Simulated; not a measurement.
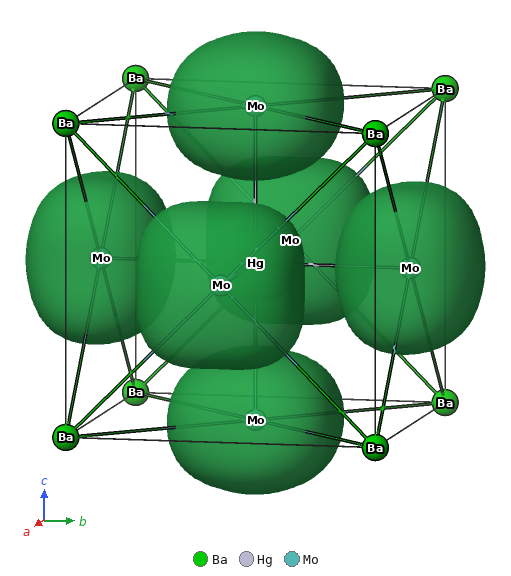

BaHgMo₃. Isosurface of the spin density at +0.05 e/Å³ (green), seen slightly off an axis. Sticks mark near contacts.

Space group Pm-3m; a structure from a database of computed crystals, not necessarily the ambient phase; a hypothetical structure, generated by program; the SCF solution may not be the lowest one; the program warned that another magnetic order may lie lower; spin-polarised.

Method: DFT PBE, scalar-relativistic, plane waves, PAW.

Which atoms carry the moments, and with what signs?

The spin density sits on Mo: +2.0 μB (×3) in one cell of 5 atoms, with smaller moments on Ba (up to +0.12 μB) and Hg (up to +0.14 μB): parallel moments (a ferromagnetic arrangement) in this solution. The cell of the calculation (5 atoms) carries 8.8 μB of net spin moment.

Time and hardware: the PBE cell relaxation behind this (5 atoms in its input) needed 79 s of wall time on one thread of Arm Neoverse V2, with a peak memory of 0.66 GiB. The host was shared, so the time is rough. The program was a development build.
